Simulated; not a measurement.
# Run report: C$_{2}$H$_{5}$FO$_{2}$, single-point calculation

System: C$_{2}$H$_{5}$FO$_{2}$, SMILES COC(O)F.
Method: RKS PBE0-d3bj/cc-pVTZ.

The geometry comes from this level: PBE0-D4/def2-TZVP.

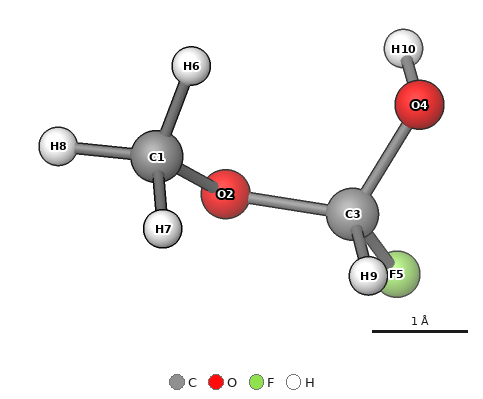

*The structure as given in the input (ball-and-stick view, seen at a tilt; atoms are numbered from 1 in the order of the input).*

Bond lengths as drawn: C–F 1.36 Å, C–H 1.09 to 1.10 Å, C–O 1.37 to 1.41 Å and H–O 0.97 Å.

### Input file
```yaml
crystal:
  periodic: [false, false, false]
  atoms:
    - {symbol: C, position_ang: [-1.026255, -0.383496, -0.775518]}
    - {symbol: O, position_ang: [0.318591, 0.048628, -0.769370]}
    - {symbol: C, position_ang: [0.910958, -0.032495, 0.468222]}
    - {symbol: O, position_ang: [0.457859, 0.906256, 1.354856]}
    - {symbol: F, position_ang: [2.239368, 0.145043, 0.233447]}
    - {symbol: H, position_ang: [-1.651973, 0.237432, -0.127598]}
    - {symbol: H, position_ang: [-1.105118, -1.428454, -0.452219]}
    - {symbol: H, position_ang: [-1.375298, -0.302495, -1.803224]}
    - {symbol: H, position_ang: [0.765340, -1.012949, 0.938072]}
    - {symbol: H, position_ang: [0.549628, 1.771329, 0.936232]}
basis:
  gaussian: {orbitals: cc-pVTZ}
hamiltonian: {xc: {name: PBE0}, dispersion: d3bj}
```

Run as:
```bash
dft run in.yaml --threads 4 --pin off --events-out ev --progress --plain --max-ram 10444MiB
```

### Output
```
Functional definition: PBE0
  name "PBE0"
  cite "Adamo & Barone, J. Chem. Phys. 110, 6158 (1999) doi:10.1063/1.478522"
  cite "Perdew, Burke & Ernzerhof, Phys. Rev. Lett. 77, 3865 (1996) doi:10.1103/PhysRevLett.77.3865"
  parent pbe
  parameter a = 0.25
  parameter kappa = 0.804
  parameter beta = 0.06672455060314922
  exchange = (1 - a)*pbe_x(kappa = kappa, mu = beta*pi^2/3) + a*exact_x
  correlation = pbe_c(beta = beta)
1126 factors; their error is unknown
mean field evaluation 1: about -8954.9876 eV, gradient 5.7e1 eV
mean field evaluation 2: about -8952.5605 eV, gradient 6.9e1 eV
mean field evaluation 4: about -8960.2951 eV, gradient 2.3e0 eV
mean field evaluation 8: about -8960.3012 eV, gradient 2.9e-2 eV
mean field evaluation 16: about -8960.2874 eV, gradient 7.5e-5 eV
mean field -8960.28738566 eV, -329.2844879220 hartree, gradient 7.5e-5 eV, S^2 0.000000; 0 other end points of the search recorded, 0 dependent functions left out
reference -8960.28740939 eV, -329.2844887943 hartree; 21, 21 occupied and 199, 199 virtual orbitals, 1126 factors
Total energy: -8960.40963705 eV, -329.2889805778 hartree
```

### Summary

| quantity | value |
| --- | --- |
| outcome | converged |
| total energy | −8960.4096 eV |
| mean-field energy | −8960.2874 eV |
| dispersion energy | −0.1222 eV |
| SCF solution under orbital rotations | stable |
| hardware | 4 threads of Arm Neoverse V1, 23 GiB of memory available, shared host |
| wall time | 1.7 s (CPU time 6.2 s) |
| peak memory | 0.47 GiB |
